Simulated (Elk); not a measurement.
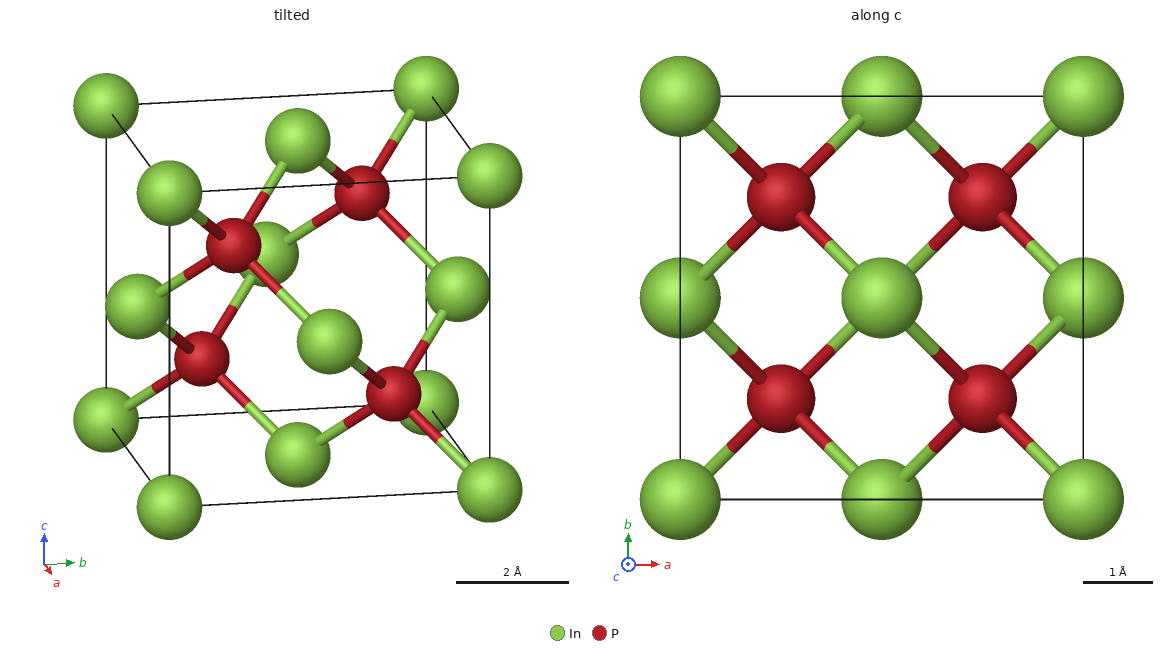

The image is a ball-and-stick drawing of a crystal, viewed slightly off an axis and along the c axis. One conventional unit cell is framed, with atoms on its boundary repeated.

Formula: InP. The atoms follow space group F-43m (No. 216); the Bravais lattice is face-centred cubic. In terms of structure types, this is zinc blende (sphalerite type). In the cell are 4 In, 4 P, which makes 4 formula units. Each In atom has four P in a tetrahedral arrangement at about 2.5 Å around it. The coordination shell of P holds four In in a tetrahedral arrangement at about 2.5 Å. The bonds build a three-dimensional framework.

Its origin is a structure as deposited in the Crystallography Open Database. Earlier steps of the study may have refined or changed the cell and positions. It was set up as input for a calculation with Elk.

The Elk run behind this (2 atoms in its input) was stopped at its time limit after 21 min of wall time on one thread (processor not recorded). The command was `OMP_NUM_THREADS=1 elk`.
